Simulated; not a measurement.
# CH3AlFNS: one molecule under many settings

Aim: run CH3AlFNS under a spread of inputs, and see what each costs and gives.

Method: the settings change from run to run; program: unnamed code, Gaussian basis.

## 1. The molecule

The structure was relaxed beforehand with PBE0-D4 in a triple-zeta def2 set.

SMILES `[F][Al]1[NH]C[S]1`, 8 atoms, charge 0, spin multiplicity 1.

Atoms are counted from 1 here; the program's logs count them from 0.

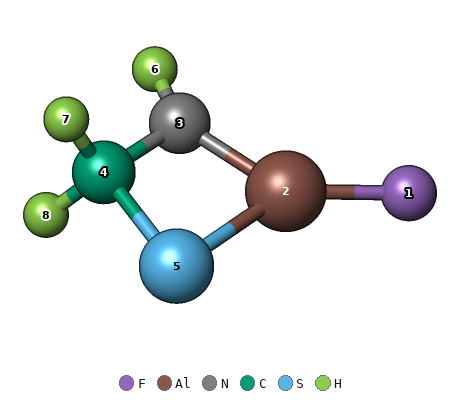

The geometry (fluorine purple, aluminium brown, nitrogen grey, carbon teal, sulfur blue, hydrogen green); atoms are numbered from 1 in the order of the file.

Geometry (Å):

```
F    -2.44689   -1.57157    0.91163
Al   -1.13041   -0.85333    0.25202
N    -0.04548    0.44707    0.70230
C     0.80693    0.37602   -0.47680
S     0.10057   -0.99741   -1.50901
H     0.18000    1.14180    1.39156
H     0.78403    1.28689   -1.08191
H     1.84325    0.11353   -0.24549
```

## 2. BHLYP/STO-3G

This run has charge -1, multiplicity 2, atoms shaken by 0.03 Å, density fitting with cc-pVTZ-jkfit, D3(BJ) with three-body dispersion.

in.yaml

```yaml
crystal:
  periodic: [false, false, false]
  atoms:
    - {symbol: F, position_ang: [-2.458966, -1.544273, 0.917823]}
    - {symbol: Al, position_ang: [-1.109179, -0.851301, 0.249894]}
    - {symbol: N, position_ang: [-0.096868, 0.436033, 0.702038]}
    - {symbol: C, position_ang: [0.786517, 0.395853, -0.486712]}
    - {symbol: S, position_ang: [0.147114, -1.036425, -1.513181]}
    - {symbol: H, position_ang: [0.177870, 1.151503, 1.383554]}
    - {symbol: H, position_ang: [0.772884, 1.297922, -1.076324]}
    - {symbol: H, position_ang: [1.877376, 0.118298, -0.302435]}
basis:
  gaussian: {orbitals: STO-3G, fitting: {mean_field: cc-pVTZ-jkfit}}
total_charge: -1
magnetization: {spin_polarized: true, initial_magnetization: 1}
hamiltonian: {xc: {name: BHLYP}, dispersion: d3bjatm}
```

The run is started by

```
> dft run in.yaml --threads 2 --pin off --events-out ev --progress --plain --max-ram 4352MiB
```

Standard output:

```text
Functional definition: BHLYP
  name "BHLYP"
  cite "Becke, J. Chem. Phys. 98, 1372 (1993) doi:10.1063/1.464304"
  cite "Becke, Phys. Rev. A 38, 3098 (1988) doi:10.1103/PhysRevA.38.3098"
  cite "Lee, Yang & Parr, Phys. Rev. B 37, 785 (1988) doi:10.1103/PhysRevB.37.785"
  parameter a = 0.5
  exchange = (1 - a)*b88_x + a*exact_x
  correlation = lyp_c
569 factors; integrals over basis functions are off by at most 8.2e-4 eV
mean field evaluation 1: about -22443.3123 eV, gradient 1.9e1 eV
mean field evaluation 2: about -22444.7735 eV, gradient 1.4e1 eV
mean field evaluation 4: about -22446.0667 eV, gradient 4.4e-1 eV
mean field evaluation 8: about -22446.0729 eV, gradient 3.7e-2 eV
mean field evaluation 16: about -22446.0731 eV, gradient 1.8e-4 eV
mean field -22446.07306622 eV, -824.8779706886 hartree, gradient 5.0e-5 eV, S^2 0.757087; 2 other end points of the search recorded, 0 dependent functions left out
reference -22446.07318046 eV, -824.8779748872 hartree; 28, 27 occupied and 8, 9 virtual orbitals, 569 factors
Total energy: -22446.36444042 eV, -824.8886784933 hartree
```

Run time: 1.3 s. Hardware: 2 threads of Arm Neoverse V2, shared host.

⟨S²⟩ 0.757.

## 3. PBE0-DH/def2-mTZVP

Set apart from the defaults: unrestricted orbitals, relativity set to none.

in.yaml

```yaml
crystal:
  periodic: [false, false, false]
  atoms:
    - {symbol: F, position_ang: [-2.446894, -1.571572, 0.911628]}
    - {symbol: Al, position_ang: [-1.130405, -0.853328, 0.252019]}
    - {symbol: N, position_ang: [-0.045481, 0.447068, 0.702302]}
    - {symbol: C, position_ang: [0.806932, 0.376024, -0.476804]}
    - {symbol: S, position_ang: [0.100565, -0.997414, -1.509006]}
    - {symbol: H, position_ang: [0.180005, 1.141804, 1.391564]}
    - {symbol: H, position_ang: [0.784031, 1.286889, -1.081915]}
    - {symbol: H, position_ang: [1.843247, 0.113529, -0.245489]}
basis:
  gaussian: {orbitals: def2-mTZVP}
magnetization: {spin_polarized: true, initial_magnetization: 0}
hamiltonian: {xc: {name: PBE0-DH}, pseudopotentials: {relativity: none}}
output: {forces: true}
```

The command is unchanged.

Standard output (excerpt; [...] marks lines left out):

```text
Functional definition: PBE0-DH
  name "PBE0-DH"
  cite "Brémond & Adamo, J. Chem. Phys. 135, 024106 (2011) doi:10.1063/1.3604569"
  cite "Perdew, Burke & Ernzerhof, Phys. Rev. Lett. 77, 3865 (1996) doi:10.1103/PhysRevLett.77.3865"
[...]
970 factors; integrals over basis functions are off by at most 1.0e-3 eV
[...]
mean field -22713.39133566 eV, -834.7017358958 hartree, gradient 9.0e-6 eV, S^2 0.000000; 0 other end points of the search recorded, 0 dependent functions left out
13 core orbitals not correlated: weight in the atoms' cores, before any rotation towards them, 1.000 or more for the frozen orbitals, at most 0.000 for the correlated occupied ones
reference -22713.39135661 eV, -834.7017366658 hartree; 14, 14 occupied and 83, 83 virtual orbitals, 970 factors
second order -23.17820611 eV of doubles, -0.00000000 eV of singles
[...]
Total energy: -22716.28863237 eV, -834.8082095863 hartree
Atom 0 at    -2.446894    -1.571572     0.911628 Å, force     0.079499     0.027534    -0.062054 eV/Å
Atom 1 at    -1.130405    -0.853328     0.252019 Å, force    -0.030489     0.042370     0.098041 eV/Å
Atom 2 at    -0.045481     0.447068     0.702302 Å, force    -0.014349    -0.075342    -0.087343 eV/Å
Atom 3 at     0.806932     0.376024    -0.476804 Å, force     0.230838     0.173932    -0.048458 eV/Å
Atom 4 at     0.100565    -0.997414    -1.509006 Å, force    -0.078175    -0.089198    -0.026124 eV/Å
Atom 5 at     0.180005     1.141804     1.391564 Å, force    -0.007788    -0.008368    -0.001955 eV/Å
Atom 6 at     0.784031     1.286889    -1.081915 Å, force    -0.002988    -0.131569     0.132452 eV/Å
Atom 7 at     1.843247     0.113529    -0.245489 Å, force    -0.176548     0.060641    -0.004558 eV/Å
Dipole moment:     0.214196     0.376664     0.257230 e Å
```

Run time: 9.5 s. Hardware: 2 threads of Arm Neoverse V2, shared host.

Largest force 0.293 eV/Å, dipole 2.42 D, ⟨S²⟩ 0.000.

## 4. wB97X/pcseg-2

Edit in.yaml of step 3 so:

```diff
@@ -12,5 +12,4 @@
 basis:
-  gaussian: {orbitals: def2-mTZVP}
-magnetization: {spin_polarized: true, initial_magnetization: 0}
-hamiltonian: {xc: {name: PBE0-DH}, pseudopotentials: {relativity: none}}
+  gaussian: {orbitals: pcseg-2}
+hamiltonian: {xc: {name: wB97X}}
 output: {forces: true}
```

The command is unchanged.

Standard output (excerpt; [...] marks lines left out):

```text
Functional definition: wB97X
  name "wB97X"
  cite "Chai & Head-Gordon, J. Chem. Phys. 128, 084106 (2008) doi:10.1063/1.2834918"
  cite "Becke, J. Chem. Phys. 107, 8554 (1997) doi:10.1063/1.475007"
[...]
  # The coefficients of nought are those of the uniform gas.
[...]
      + exact_x_lr(omega)
[...]
      + integral(e_c_pw_opposite_spin*poly(b97_u_opposite, 1, cos1, cos2, cos3, cos4))
1141 factors; their error is unknown
241 factors; integrals over basis functions are off by at most 1.7e-5 eV
[...]
mean field -22730.15079284 eV, -835.3176345873 hartree, gradient 4.4e-5 eV, S^2 0.000000; 0 other end points of the search recorded, 0 dependent functions left out
[...]
reference -22730.15075157 eV, -835.3176330707 hartree; 27, 27 occupied and 173, 173 virtual orbitals, 1141 factors
Total energy: -22730.15075157 eV, -835.3176330707 hartree
Atom 0 at    -2.446894    -1.571572     0.911628 Å, force     0.004700    -0.003977    -0.011529 eV/Å
Atom 1 at    -1.130405    -0.853328     0.252019 Å, force     0.159829     0.079186    -0.091357 eV/Å
Atom 2 at    -0.045481     0.447068     0.702302 Å, force    -0.139571    -0.006244     0.168223 eV/Å
Atom 3 at     0.806932     0.376024    -0.476804 Å, force     0.212940     0.011086    -0.254247 eV/Å
Atom 4 at     0.100565    -0.997414    -1.509006 Å, force    -0.102366     0.031265     0.173516 eV/Å
Atom 5 at     0.180005     1.141804     1.391564 Å, force    -0.026549    -0.073249    -0.069247 eV/Å
Atom 6 at     0.784031     1.286889    -1.081915 Å, force     0.002430    -0.082062     0.087247 eV/Å
Atom 7 at     1.843247     0.113529    -0.245489 Å, force    -0.111414     0.043995    -0.002606 eV/Å
Dipole moment:     0.193744     0.356043     0.254198 e Å
```

Run time: 11 s. Hardware: 2 threads of Arm Neoverse V2, shared host; peak memory 0.58 GiB.

Largest force 0.332 eV/Å, dipole 2.30 D.

## 5. PBE0-DH/def2-SVPD

This run has high accuracy.

Edit in.yaml of step 4 so:

```diff
@@ -12,4 +12,5 @@
 basis:
-  gaussian: {orbitals: pcseg-2}
-hamiltonian: {xc: {name: wB97X}}
+  gaussian: {orbitals: def2-SVPD}
+hamiltonian: {xc: {name: PBE0-DH}}
+accuracy: high
 output: {forces: true}
```

The command is unchanged.

Standard output (excerpt; [...] marks lines left out):

```text
Functional definition: PBE0-DH
  name "PBE0-DH"
  cite "Brémond & Adamo, J. Chem. Phys. 135, 024106 (2011) doi:10.1063/1.3604569"
  cite "Perdew, Burke & Ernzerhof, Phys. Rev. Lett. 77, 3865 (1996) doi:10.1103/PhysRevLett.77.3865"
[...]
2700 factors; integrals over basis functions are off by at most 3.5e-9 eV
[...]
mean field -22702.40676453 eV, -834.2980603524 hartree, gradient 3.8e-8 eV, S^2 0.000000; 0 other end points of the search recorded, 0 dependent functions left out
13 core orbitals not correlated: weight in the atoms' cores, before any rotation towards them, 1.000 or more for the frozen orbitals, at most 0.000 for the correlated occupied ones
reference -22702.40676687 eV, -834.2980604385 hartree; 14, 14 occupied and 111, 111 virtual orbitals, 2700 factors
second order -23.99754185 eV of doubles, -0.00000000 eV of singles
[...]
Total energy: -22705.40645960 eV, -834.4082971131 hartree
Atom 0 at    -2.446894    -1.571572     0.911628 Å, force    -0.545984    -0.304553     0.264191 eV/Å
Atom 1 at    -1.130405    -0.853328     0.252019 Å, force     0.290851     0.118253    -0.202470 eV/Å
Atom 2 at    -0.045481     0.447068     0.702302 Å, force     0.244902     0.143723    -0.108287 eV/Å
Atom 3 at     0.806932     0.376024    -0.476804 Å, force    -0.087189    -0.010769     0.095160 eV/Å
Atom 4 at     0.100565    -0.997414    -1.509006 Å, force     0.011002    -0.067468    -0.108565 eV/Å
Atom 5 at     0.180005     1.141804     1.391564 Å, force    -0.025917     0.020765     0.061855 eV/Å
Atom 6 at     0.784031     1.286889    -1.081915 Å, force    -0.006349     0.119306    -0.050333 eV/Å
Atom 7 at     1.843247     0.113529    -0.245489 Å, force     0.118684    -0.019259     0.048450 eV/Å
Dipole moment:     0.224517     0.373740     0.240047 e Å
```

Wall time 30 s (2 threads of Arm Neoverse V2, shared host); peak memory 0.69 GiB.

Largest force 0.679 eV/Å, dipole 2.39 D.

## 6. r2SCAN/def2-SVPD

This run has D3(BJ) with three-body dispersion.

Edit in.yaml of step 5 so:

```diff
@@ -13,4 +13,3 @@
   gaussian: {orbitals: def2-SVPD}
-hamiltonian: {xc: {name: PBE0-DH}}
-accuracy: high
+hamiltonian: {xc: {name: r2SCAN}, dispersion: d3bjatm}
 output: {forces: true}
```

The command is unchanged.

Standard output (excerpt; [...] marks lines left out):

```text
Functional definition: r2SCAN
  name "r2SCAN"
  cite "Furness, Kaplan, Ning, Perdew & Sun, J. Phys. Chem. Lett. 11, 8208 (2020) doi:10.1021/acs.jpclett.0c02405"
  cite "Furness, Kaplan, Ning, Perdew & Sun, J. Phys. Chem. Lett. 11, 9248 (2020) doi:10.1021/acs.jpclett.0c03077"
  parent r2scan
[...]
1220 factors; their error is unknown
[...]
mean field -22715.54292603 eV, -834.7808053836 hartree, gradient 1.3e-5 eV, S^2 0.000000; 0 other end points of the search recorded, 0 dependent functions left out
[...]
reference -22715.54294337 eV, -834.7808060207 hartree; 27, 27 occupied and 111, 111 virtual orbitals, 1220 factors
Total energy: -22715.59210775 eV, -834.7826127786 hartree
Atom 0 at    -2.446894    -1.571572     0.911628 Å, force    -0.716808    -0.396292     0.351822 eV/Å
Atom 1 at    -1.130405    -0.853328     0.252019 Å, force     0.289022     0.089376    -0.240657 eV/Å
Atom 2 at    -0.045481     0.447068     0.702302 Å, force     0.084095     0.136572     0.085255 eV/Å
Atom 3 at     0.806932     0.376024    -0.476804 Å, force     0.001302     0.071149     0.098039 eV/Å
Atom 4 at     0.100565    -0.997414    -1.509006 Å, force    -0.003429    -0.304520    -0.422847 eV/Å
Atom 5 at     0.180005     1.141804     1.391564 Å, force     0.058563     0.203012     0.210585 eV/Å
Atom 6 at     0.784031     1.286889    -1.081915 Å, force    -0.003498     0.263359    -0.157303 eV/Å
Atom 7 at     1.843247     0.113529    -0.245489 Å, force     0.290753    -0.062655     0.075106 eV/Å
Dipole moment:     0.227807     0.379037     0.243310 e Å
```

Wall time 5 s (2 threads of Arm Neoverse V2, shared host).

Largest force 0.891 eV/Å, dipole 2.42 D.

[end of part 1 of 2]
